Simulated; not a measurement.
Single-point calculation, with input and output: Y2AlSi2

System: Y2AlSi2 (Immm, 5 atoms in the cell).
Method: DFT r2SCAN, scalar-relativistic, plane waves, PAW, no spin polarisation.

The structure derives from an entry of the Crystallography Open Database. Figures and captions count atoms from 1; the log counts them from 0 in places.

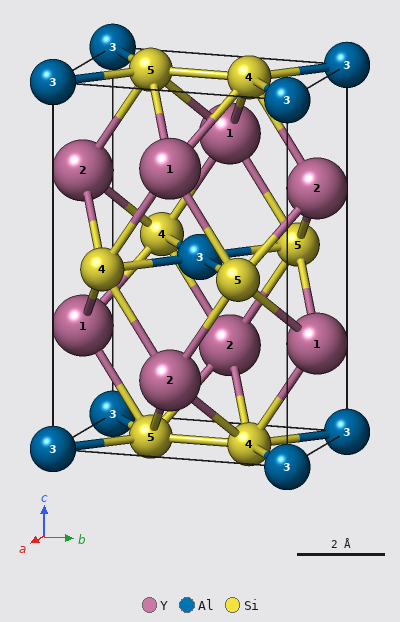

Figure 1. The input geometry (ball-and-stick view of the cell 2 times as large as that of the calculation, set on its symmetry axes, seen slightly off an axis; atoms are numbered from 1 in the order of the input).

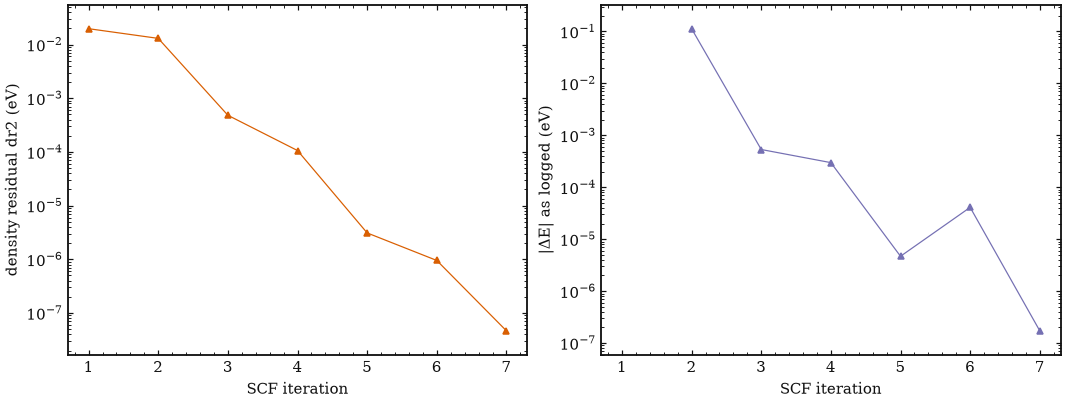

Figure 2. Convergence of the self-consistent field: density residual dr2 and size of the energy change against the SCF iteration. The residual falls at every step.

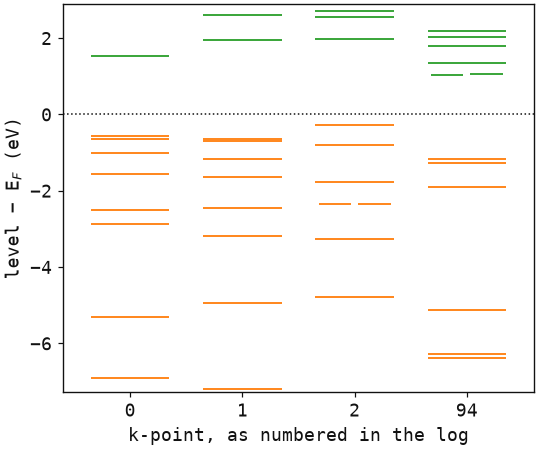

Figure 3. Kohn–Sham levels near the Fermi level (dotted) at the few k-points that the log prints; levels within 0.02 eV of each other stand side by side. The system is metallic on the full mesh.

The input and output of the run follow.

### Input file
```yaml
crystal:
  lattice:
    - [-2.0249998588, 2.8739997995, 4.3314996979]
    - [2.0249998588, -2.8739997995, 4.3314996979]
    - [2.0249998588, 2.8739997995, -4.3314996979]
  atoms:
    - { symbol: "Y", position: [0.28855, 0.78855, 0.5] }
    - { symbol: "Y", position: [0.71145, 0.21145, 0.5] }
    - { symbol: Al, position: [0.0, 0.0, 0.0] }
    - { symbol: Si, position: [0.7102, 0.5, 0.2102] }
    - { symbol: Si, position: [0.2898, 0.5, 0.7898] }
basis:
  ecutwfc: 500
  ecutrho_ratio: 4
kpoints:
  mp_grid: { grid: [8, 8, 8] }
hamiltonian:
  xc: r2scan
scf:
  occupations: { method: gaussian, width: 0.05 }
output:
  forces: true
  stress: true
  eigenvalues: true
```

Command:
```bash
dft run input.yaml --threads 8 --pin off --max-ram 15360MiB --backend cpu --events-out ev --progress --plain --runs-dir out
```

### Log
```
Engine: dft, aarch64-unknown-linux-gnu
Pseudopotentials: kind: paw
Pseudopotential: Y, paw, valence charge 11, recommended cutoff 500 eV (meta_gga), Y.paw
Pseudopotential: Al, paw, valence charge 3, recommended cutoff 500 eV (meta_gga), Al.paw
Pseudopotential: Si, paw, valence charge 4, recommended cutoff 500 eV (meta_gga), Si.paw
Functional definition: r2SCAN
  parameter k0 = 0.174
  parameter k1 = 0.065
  parameter a1 = 4.9479
  exchange = r2scan_x(k0 = k0, k1 = k1, a1 = a1)
  correlation = r2scan_c
Crystal: 5 atoms, lattice volume = 100.835 Å³
Basis set: ecut = 500 eV, 2571 PW (Γ), exchange–correlation on 180×180×180 points (64 copies of the dense FFT grid, shifted against one another)
Bands: 22, of which v1, the nominal top of the filled ones, is band 17 counted from 1 (16 counted from 0)
Symmetry: 8 space group operations
Space group: Immm (ITA 71), of the structure as read, at distance tolerance 4.7e-5 Å
k-points: 95 of 512
Non-local potential: Y, projectors of the file, l = 0: 3, l = 1: 2, l = 2: 2, l = 3: 1
Non-local potential: Al, projectors of the file, l = 0: 2, l = 1: 2, l = 2: 1
Non-local potential: Si, projectors of the file, l = 0: 2, l = 1: 2, l = 2: 2
PAW form: soft (Blöchl's): semilocal exchange-correlation on the pseudo side does not see the compensation charge
PAW frozen core: Y, regenerated for the run's functional (the file was generated under x = pbe(κ = 0.804, μ = 0.2195149727645171), c = pbe(β = 0.06672455060314922))
PAW frozen core: Al, regenerated for the run's functional (the file was generated under x = pbe(κ = 0.804, μ = 0.2195149727645171), c = pbe(β = 0.06672455060314922))
PAW frozen core: Si, regenerated for the run's functional (the file was generated under x = pbe(κ = 0.804, μ = 0.2195149727645171), c = pbe(β = 0.06672455060314922))
PAW one-centre angular grid: Y, 590 points (default); XC on 160 Gauss nodes
PAW one-centre angular grid: Al, 302 points (default); XC on 160 Gauss nodes
PAW one-centre angular grid: Si, 302 points (default); XC on 160 Gauss nodes
Initial density: superposition of atomic densities (neutral atoms: chi_scale 0, normalization atom), corrected by the library's trained network
Initial wavefunctions: pseudopotential atomic-orbital guess
Functional: x = r2scan, c = r2scan; τ floored in thin density (d = 2e-4 eV/Å³)
SCF iter   1: F=—  HF=-9541.794582 eV  |F-HF|=—  |Δ(HF+E_count)|=         —  Δρ=4.62e-3  dr2=1.97e-2  dr2_τ=2.51e-2  ethr=1.77e-3  ⟨swp⟩=6.4  Hψ=10997  notcnv=0
preconditioner: auto → Kerker (q_TF=auto, 2.265 Å⁻¹)  [metal: Δε(μ)=0.009 eV  Ē_g=6.429 eV  σ=0.050 eV  W_gap=0.10  n_scr=16 (ndim 8)  ℏωp=15.2 eV  f_vac=0.000  D(μ)=2.56/eV (n_scr^D=14)]
SCF iter   2: F=—  HF=-9541.907252 eV  |F-HF|=—  |Δ(HF+E_count)|=   1.13e-1  Δρ=3.32e-3  dr2=1.30e-2  dr2_τ=1.01e-4  ethr=5.98e-5  ⟨swp⟩=2.0  Hψ=4639  notcnv=0  defer=114
SCF iter   3: F=—  HF=-9541.906719 eV  |F-HF|=—  |Δ(HF+E_count)|=   5.33e-4  Δρ=5.21e-4  dr2=4.81e-4  dr2_τ=2.14e-4  ethr=3.94e-5  ⟨swp⟩=2.0  Hψ=3703  notcnv=0  defer=114
SCF iter   4: F=—  HF=-9541.907017 eV  |F-HF|=—  |Δ(HF+E_count)|=   2.98e-4  Δρ=2.47e-4  dr2=1.06e-4  dr2_τ=1.91e-6  ethr=1.46e-6  ⟨swp⟩=2.3  Hψ=2920  notcnv=0  defer=114
SCF iter   5: F=—  HF=-9541.907021 eV  |F-HF|=—  |Δ(HF+E_count)|=   4.69e-6  Δρ=4.37e-5  dr2=3.10e-6  dr2_τ=1.06e-7  ethr=3.21e-7  ⟨swp⟩=2.0  Hψ=2766  notcnv=0  defer=114
SCF iter   6: F=—  HF=-9541.906980 eV  |F-HF|=—  |Δ(HF+E_count)|=   4.10e-5  Δρ=2.08e-5  dr2=9.52e-7  dr2_τ=2.31e-8  ethr=9.39e-9  ⟨swp⟩=2.2  Hψ=2787  notcnv=0  defer=114
SCF iter   7: F=-9541.906981 eV  HF=-9541.906980 eV  |F-HF|=6.77e-9  |Δ(HF+E_count)|=   1.72e-7  Δρ=5.59e-6  dr2=4.66e-8  dr2_τ=6.39e-10  ethr=3.03e-10  ⟨swp⟩=8.1  Hψ=9896  notcnv=0
SCF 1 converged in 7 iterations: F = -9541.906981 eV  dr2 = 4.66e-8
  greatest PAW one-centre occupation: 0.996 electrons in one spin orbital (limit 2), on the Y atom at site 1 (counted from 0), in its partial waves of l = 0
SCF converged after 7 iterations
Free energy (F): -9541.906981 eV
Harris-Foulkes:  -9541.906980 eV  (|F-HF|=6.77e-9)
Internal energy: -9541.903829 eV  (E = F + TS)
E sigma→0 (E₀):  -9541.905405 eV
Entropy (-TS):   -0.003152 eV (-0.630 meV/atom)
Fermi energy:    10.188443 eV
--- Per-component energies (eV) ---
  E_band       = -179.132996
  E_kinetic    = 718.858305
  E_local      = -1227.691318  (includes V_loc(G=0)·N_el)
  E_nonlocal   = 158.265942
  E_hartree    = 414.532634
  E_xc         = -479.236978
  E_vxc        = -579.390224  (∫ρ·V_xc dr)
  E_paw        = -7195.416419  (= ΣΔE_a)
  E_vpaw       = -107.489934  (= ΣTr[D̂ρ^β])
  E_aug_tail   = 0.000015  (compensation charges beyond the density's cutoff)
  E_vtau       = 29.252078  (kinetic-family band-sum trace: ∫τ·v_τ [+ j·A + Jᵃ·Aᵃ] dr)
  E_ewald      = -1930.695129
  E_core_change = -0.520881  (= ΣΔE_core)
  E_smearing   = -0.003152  (= −TS)
  E_closure    = -0.000000  (closes the sum)
  Σ components = -9541.906981   (vs F -9541.906981, Δ=0.00e0)
--- Forces (eV/Å), atoms counted from 1 ---
  atom   1  Y      0.00000000     0.00000000     0.04551246
  atom   2  Y      0.00000000     0.00000000    -0.04551246
  atom   3  Al     0.00000000     0.00000000     0.00000000
  atom   4  Si     0.00000000    -0.02174229     0.00000000
  atom   5  Si     0.00000000     0.02174229     0.00000000
  max |Σ_I F_I| component: 6.94e-18 eV/Å
--- Stress (GPa, compression-positive) ---
        1.477940       0.000000       0.000000
        0.000000       0.110866       0.000000
        0.000000       0.000000       1.845883
  P = ⅓ Tr σ = 1.1449 GPa (11.449 kbar)
--- Band table (eV; the first three rows and the last of 95) ---
  k-point 0: bands = ["-33.3401", "-33.2808", "-12.9149", "-12.7994", "-12.7203", "-12.7067", "-12.5809", "-12.5283", "-0.6838", "3.2824", "4.8813", "7.3260", "7.6865", "8.6172", "9.1691", "9.5290", "9.6223", "11.7203", "13.4792", "13.6156", "13.8237", "13.9689"]
  k-point 1: bands = ["-33.3357", "-33.2836", "-12.8900", "-12.8054", "-12.7327", "-12.6876", "-12.6220", "-12.5461", "-0.4693", "2.9807", "5.2463", "7.0016", "7.7307", "8.5530", "9.0126", "9.5012", "9.5337", "12.1276", "12.7970", "13.3371", "13.3684", "14.3422"]
  k-point 2: bands = ["-33.3250", "-33.2903", "-12.8670", "-12.8238", "-12.7410", "-12.7178", "-12.6474", "-12.5624", "0.1242", "2.5282", "5.3900", "6.9085", "7.8272", "7.8294", "8.4225", "9.3924", "9.9139", "12.1661", "12.7511", "12.8972", "14.1109", "14.3090"]
  k-point 94: bands = ["-33.3296", "-33.2907", "-12.9438", "-12.9013", "-12.7432", "-12.6413", "-12.5607", "-12.5107", "0.2656", "3.7975", "3.9167", "5.0641", "8.2800", "8.9116", "9.0047", "11.2284", "11.2435", "11.5328", "11.9740", "12.2051", "12.3750", "13.1308"]
```

### Results in brief

| quantity | value |
| --- | --- |
| outcome | converged |
| space group (tolerance 0.01 Å) | Immm (71) |
| electrons treated | 33 |
| free energy | −9541.9070 eV |
| Fermi energy | 10.188 eV |
| gap on the k-point mesh | none (metallic) |
| pressure | 1.14 GPa |
| largest force (length of the vector) | 0.046 eV/Å |
| hardware | 8 threads of Arm Neoverse N1, 24 GiB of memory available, shared host |
| wall time | 6.8 s (CPU time 51 s) |
| peak memory | 0.97 GiB |
